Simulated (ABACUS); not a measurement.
Band-structure run of InP (part 1 of 2)

The run: band-structure run of InP (4 atoms in the cell). Method and program: Kohn-Sham DFT of a periodic cell, rSCAN, SG15 ONCV 1.2 PBE, no spin polarisation (ABACUS 3.10.1).

The structure derives from a Materials Project entry. It belongs to a series of runs on one base structure; here: bands on the converged density.

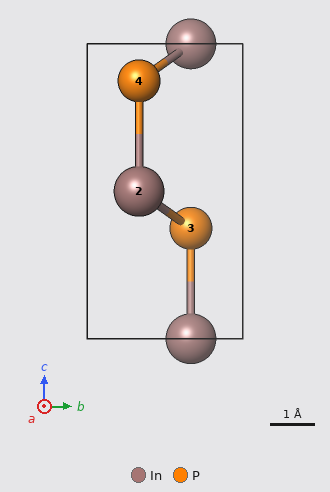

*The input geometry (ball-and-stick view of the cell of the calculation, along the a axis; atoms are numbered from 1 in the order of the input).*

Near neighbours in the crystal (not all of them lie inside the picture): In has 4 P at 2.55 to 2.56 Å; P has 4 In at 2.55 to 2.56 Å.

## Results in brief

| quantity | value |
| --- | --- |
| outcome | converged |
| space group (tolerance 0.01 Å) | P6₃mc (186) |
| electrons treated | 36 |
| Fermi energy of the self-consistent step | 7.491 eV |
| gap on the band path | 0.67 eV |
| hardware | 4 threads of Intel Xeon (Sapphire Rapids), 16 GiB of memory available, shared host |

## Input file
```
INPUT_PARAMETERS
suffix              InP
calculation         nscf
basis_type          pw
pseudo_dir          ./
symmetry            -1
dft_functional      MGGA_X_RSCAN+MGGA_C_RSCAN
ecutwfc             82.0
pseudo_rcut         10
nspin               1
nbands              28
ks_solver           dav
smearing_method     fd
smearing_sigma      0.00367493
scf_thr             1e-08
scf_nmax            100
mixing_type         broyden
mixing_beta         0.7
mixing_tau          1
init_chg            file
pw_diag_thr         1e-07
out_band            1
kpar                4
```

## File STRU
```
ATOMIC_SPECIES
In 114.8180 In_ONCV_PBE-1.2.upf
P 30.9738 P_ONCV_PBE-1.2.upf

LATTICE_CONSTANT
1.8897261246

LATTICE_VECTORS
4.1681106533 0.0000000000 0.0000000000
-2.0840553266 3.6096897115 0.0000000000
0.0000000000 0.0000000000 6.8399900700

ATOMIC_POSITIONS
Direct

In
0.0
2
0.3333333333 0.6666666667 0.0001962500 1 1 1
0.6666666667 0.3333333333 0.5001962500 1 1 1

P
0.0
2
0.3333333333 0.6666666667 0.3748047500 1 1 1
0.6666666667 0.3333333333 0.8748047500 1 1 1
```

## File KPT
```
K_POINTS
12
Line
0.00000000 0.00000000 0.00000000 10 // G
0.50000000 0.00000000 0.00000000 10 // M
0.33333333 0.33333333 0.00000000 10 // K
0.00000000 0.00000000 0.00000000 10 // G
0.00000000 0.00000000 0.50000000 10 // A
0.50000000 0.00000000 0.50000000 10 // L
0.33333333 0.33333333 0.50000000 10 // H
0.00000000 0.00000000 0.50000000 1 // A
0.50000000 0.00000000 0.50000000 10 // L
0.50000000 0.00000000 0.00000000 1 // M
0.33333333 0.33333333 0.00000000 10 // K
0.33333333 0.33333333 0.50000000 1 // H
```

Run as:
```bash
OMP_NUM_THREADS=1 mpirun -np 4 abacus > log
```

## Log
```
ABACUS v3.10.1

               Atomic-orbital Based Ab-initio Computation at UStc

 ------------------------------------------------------------------------------------

 READING GENERAL INFORMATION
                           global_out_dir = OUT.InP/
                           global_in_card = INPUT
                               pseudo_dir = ./
                              orbital_dir =
                                    DSIZE = 4
                                    GSIZE = 1

 READING UNITCELL INFORMATION
                                    ntype = 2
                  lattice constant (Bohr) = 1.88973
              lattice constant (Angstrom) = 1

 READING ATOM TYPE 1
                               atom label = In
                      L=0, number of zeta = 1
                      L=1, number of zeta = 1
                      L=2, number of zeta = 1
             number of atom for this type = 2

 READING ATOM TYPE 2
                               atom label = P
                      L=0, number of zeta = 1
                      L=1, number of zeta = 1
                      L=2, number of zeta = 1
             number of atom for this type = 2

                        TOTAL ATOM NUMBER = 4
DIRECT COORDINATES
    atom                   x                   y                   z     mag                  vx                  vy                  vz
taud_In1            0.3333333333        0.6666666667        0.0001962500  0.0000        0.0000000000        0.0000000000        0.0000000000
taud_In2            0.6666666667        0.3333333333        0.5001962500  0.0000        0.0000000000        0.0000000000        0.0000000000
taud_P1            0.3333333333        0.6666666667        0.3748047500  0.0000        0.0000000000        0.0000000000        0.0000000000
taud_P2            0.6666666667        0.3333333333        0.8748047500  0.0000        0.0000000000        0.0000000000        0.0000000000

                          Volume (Bohr^3) = 694.482
                             Volume (A^3) = 102.912

 Lattice vectors: (Cartesian coordinate: in unit of a_0)
             +4.16811                  +0                  +0
             -2.08406            +3.60969                  +0
                   +0                  +0            +6.83999
 Reciprocal vectors: (Cartesian coordinate: in unit of 2 pi/a_0)
            +0.239917           +0.138516                  -0
                   -0           +0.277032                  -0
                   +0                  -0           +0.146199
 The esolver type has been set to : ksdft_pw

                PAO radial cut off (Bohr) = 10

 Read in pseudopotential file is In_ONCV_PBE-1.2.upf
                     pseudopotential type = NC
          exchange-correlation functional = PBE
                 nonlocal core correction = 0
                        valence electrons = 13
                                     lmax = 2
                           number of zeta = 0
                     number of projectors = 6
                           L of projector = 0
                           L of projector = 0
                           L of projector = 1
                           L of projector = 1
                           L of projector = 2
                           L of projector = 2
 XC functional updated to : MGGA_X_RSCAN+MGGA_C_RSCAN
          exchange-correlation functional = MGGA_X_RSCAN+MGGA_C_RSCAN
                PAO radial cut off (Bohr) = 10

 Read in pseudopotential file is P_ONCV_PBE-1.2.upf
                     pseudopotential type = NC
          exchange-correlation functional = PBE
                 nonlocal core correction = 0
                        valence electrons = 5
                                     lmax = 1
                           number of zeta = 0
                     number of projectors = 4
                           L of projector = 0
                           L of projector = 0
                           L of projector = 1
                           L of projector = 1
 XC functional updated to : MGGA_X_RSCAN+MGGA_C_RSCAN
          exchange-correlation functional = MGGA_X_RSCAN+MGGA_C_RSCAN
     initial pseudo atomic orbital number = 0

 SETUP THE ELECTRONS NUMBER
            electron number of element In = 13
      total electron number of element In = 26
             electron number of element P = 5
       total electron number of element P = 10
            AUTOSET number of electrons:  = 36
                           occupied bands = 18
                                   NBANDS = 28
                                   NLOCAL = 36

%%%%%%%%%%%%%%%%%%%%%%%%%%%%%%%%%%%%%%%%%%%%%%%%%%%%%%%%%%%%%%%%%%%%%%%%%%%%%%%%%%%%%%%%%%%%%%%%%%%%%%%%%%
 Warning: the number of valence electrons in pseudopotential > 3 for In: [Kr] 4d10 5s2 5p1
 Pseudopotentials with additional electrons can yield (more) accurate outcomes, but may be less efficient.
 If you're confident that your chosen pseudopotential is appropriate, you can safely ignore this warning.
%%%%%%%%%%%%%%%%%%%%%%%%%%%%%%%%%%%%%%%%%%%%%%%%%%%%%%%%%%%%%%%%%%%%%%%%%%%%%%%%%%%%%%%%%%%%%%%%%%%%%%%%%%

 SETUP THE PLANE WAVE BASIS
 energy cutoff for charge/potential (unit:Ry) = 328
            fft grid for charge/potential = [ 45, 45, 75 ]
                        fft grid division = [ 1, 1, 1 ]
        big fft grid for charge/potential = [ 45, 45, 75 ]
                                     nbxx = 151875
                                     nrxx = 151875

 SETUP PLANE WAVES FOR CHARGE/POTENTIAL
                    number of plane waves = 69663
                         number of sticks = 1393

 PARALLEL PW FOR CHARGE/POTENTIAL
     PROC   COLUMNS(POT)             PW
        1           1393          69663
 --------------- sum -------------------
        1           1393          69663
                            number of |g| = 3113
                                  max |g| = 29.6671
                                  min |g| = 0

----------- Double Check Mixing Parameters Begin ------------
mixing_type: broyden
mixing_beta: 0.7
mixing_gg0: 1
mixing_gg0_min: 0.1
mixing_ndim: 8
----------- Double Check Mixing Parameters End ------------

 SETUP K-POINTS
                                    nspin = 1
                                   nkstot = 93
K-POINTS DIRECT COORDINATES
 KPOINTS    DIRECT_X    DIRECT_Y    DIRECT_Z  WEIGHT
       1  0.00000000  0.00000000  0.00000000  1.0000
       2  0.05000000  0.00000000  0.00000000  1.0000
       3  0.10000000  0.00000000  0.00000000  1.0000
       4  0.15000000  0.00000000  0.00000000  1.0000
       5  0.20000000  0.00000000  0.00000000  1.0000
       6  0.25000000  0.00000000  0.00000000  1.0000
       7  0.30000000  0.00000000  0.00000000  1.0000
       8  0.35000000  0.00000000  0.00000000  1.0000
       9  0.40000000  0.00000000  0.00000000  1.0000
      10  0.45000000  0.00000000  0.00000000  1.0000
      11  0.50000000  0.00000000  0.00000000  1.0000
      12  0.48333333  0.03333333  0.00000000  1.0000
      13  0.46666667  0.06666667  0.00000000  1.0000
      14  0.45000000  0.10000000  0.00000000  1.0000
      15  0.43333333  0.13333333  0.00000000  1.0000
      16  0.41666666  0.16666666  0.00000000  1.0000
      17  0.40000000  0.20000000  0.00000000  1.0000
      18  0.38333333  0.23333333  0.00000000  1.0000
      19  0.36666666  0.26666666  0.00000000  1.0000
      20  0.35000000  0.30000000  0.00000000  1.0000
      21  0.33333333  0.33333333  0.00000000  1.0000
      22  0.30000000  0.30000000  0.00000000  1.0000
      23  0.26666666  0.26666666  0.00000000  1.0000
      24  0.23333333  0.23333333  0.00000000  1.0000
      25  0.20000000  0.20000000  0.00000000  1.0000
      26  0.16666666  0.16666666  0.00000000  1.0000
      27  0.13333333  0.13333333  0.00000000  1.0000
      28  0.10000000  0.10000000  0.00000000  1.0000
      29  0.06666667  0.06666667  0.00000000  1.0000
      30  0.03333333  0.03333333  0.00000000  1.0000
[... 63 further k points ...]

           k-point number in this process = 24
       minimum distributed K point number = 23

[... K-POINTS CARTESIAN COORDINATES: 24 rows ...]

[... K-POINTS DIRECT COORDINATES: 24 rows ...]

 SETUP PLANE WAVES FOR WAVE FUNCTIONS
     energy cutoff for wavefunc (unit:Ry) = 82
              fft grid for wave functions = [ 45, 45, 75 ]
                    number of plane waves = 10287
                         number of sticks = 385

 PARALLEL PW FOR WAVE FUNCTIONS
     PROC   COLUMNS(POT)             PW
        1            385          10287
 --------------- sum -------------------
        1            385          10287

 SETUP NONLOCAL PSEUDOPOTENTIALS IN PLANE WAVE BASIS
 In non-local projectors:
 projector 1 L=0
 projector 2 L=0
 projector 3 L=1
 projector 4 L=1
 projector 5 L=2
 projector 6 L=2
 P non-local projectors:
 projector 1 L=0
 projector 2 L=0
 projector 3 L=1
 projector 4 L=1
      TOTAL NUMBER OF NONLOCAL PROJECTORS = 52

 Init Non-Local PseudoPotential table :
 Init Non-Local-Pseudopotential done.

                                     npwx = 8730

 -------------------------------------------
 NONSELF-CONSISTENT
 -------------------------------------------
                                 init_chg = file
 try to read charge from file
 Read in the charge density: OUT.InP//InP-CHARGE-DENSITY.restart
 try to read kinetic energy density from file
 Read in the kinetic energy density: OUT.InP//InP-TAU-DENSITY.restart

 PW ALGORITHM --------------- ION=   1  ELEC=   1--------------------------------

 k(1/93) Iter steps (avg)=24 threshold=1e-07

 k(2/93) Iter steps (avg)=27 threshold=1e-07

 k(3/93) Iter steps (avg)=23 threshold=1e-07
 k(4/93) Iter steps (avg)=17 threshold=1e-07
 k(5/93) Iter steps (avg)=19 threshold=1e-07
 k(6/93) Iter steps (avg)=19 threshold=1e-07

 k(7/93) Iter steps (avg)=23 threshold=1e-07
 k(8/93) Iter steps (avg)=27 threshold=1e-07
```
